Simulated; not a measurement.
# GaP (F-43m): optical mode 2 T2, moving along [001] against strain, fitted and tested on a withheld row

System: GaP (F-43m), 1 P and 1 Ga in the cell. From the study “GaP (F-43m): modes against uniaxial strain along [110]”.

Method: DFT PBE, scalar-relativistic, plane waves, PAW; PAW set soft_1. Settings shared by all rows: cutoff 420 eV. With the field response the log warns that the k mesh is coarse for the force constants too, so the frequencies are to be taken as unconverged. These are harmonic frequencies at zero temperature: anharmonic shifts, linewidths and thermal expansion are left out. Only the zone centre was solved, so an instability at another wavevector cannot show here.

Without the LO-TO term; optical modes are counted from below at rest and tracked from member to member by their patterns, and modes that stay within 0.3 cm⁻¹ of each other stand once; labels, where given, are those at rest; the edges not held and the atoms are relaxed in each cell.

Results; the value marked ? is withheld:

```
strain (%)  optical mode 2 T2, moving along [001] (cm⁻¹)
        -4                                        355.33
        -3                                        352.53
        -2                                        349.80
        -1                                        347.16
         0                                        344.61
         1                                        342.06
         2                                             ?
         3                                        337.27
         4                                        334.98
```

**Question.** What optical mode 2 T2, moving along [001] should the row at strain = 2 % hold? Fit a suitable law to the other rows.

**Law.** A mode that keeps its pattern shifts smoothly with strain, linearly at first; a cubic holds the slope and its change. In symbols, ω = c0 + c1 x + c2 x² + c3 x³, x in %, with optical mode 2 T2, moving along [001] in cm⁻¹.

**Fit.** Least squares on 8 rows gives c0 = 344.583, c1 = -2.5424, c2 = 0.03552 and c3 = -8.2919e-5.

```
strain (%)  computed      fit  computed − fit
        -4    355.33  355.326           0.004
        -3    352.53  352.532          -0.002
        -2    349.80  349.811          -0.011
        -1    347.16  347.161          -0.001
         0    344.61  344.583           0.027
         1    342.06  342.076          -0.016
         3    337.27  337.273          -0.003
         4    334.98  334.976           0.004
```

At zero strain the mode shifts by -2.54 cm⁻¹, or -0.738 %, for each percent of strain.

**Prediction.** At strain = 2 % the law predicts 339.640 cm⁻¹. The computed value is 339.64 cm⁻¹, within one unit of its last digit of the prediction. The row lies between fitted rows, so this is an interpolation. The miss is of the size of the rounding of the printed values.

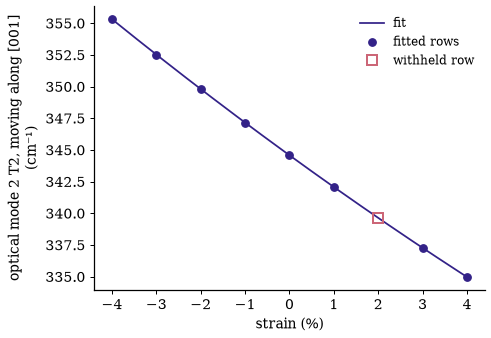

The rows, the fitted law and the withheld row.

Measured cost of this study's runs, whether or not they are used above (PBE, GaP, 2 atoms, cutoff 420 eV), all on 4 threads of Arm Neoverse V1, shared host:

| run | k-mesh | runs | wall time |
| --- | --- | --- | --- |
| cell relaxation | 8×8×8 | 1 | 2.5 s |
| cell relaxation | 12×12×12 | 9 | 2.8 to 25 s each |
| DFPT phonons | 12×12×12 | 9 | 30 to 34 s each |

[Logs are printed without paths, hosts, clocks, repeated set-up lines and the standing remarks that a program may print on its own settings, such as how far it seeks lower states.]

[Hosts, paths, dates, database ids (printed as entryN), source tags and the programs' standing remarks are cut or masked in the printed files.]
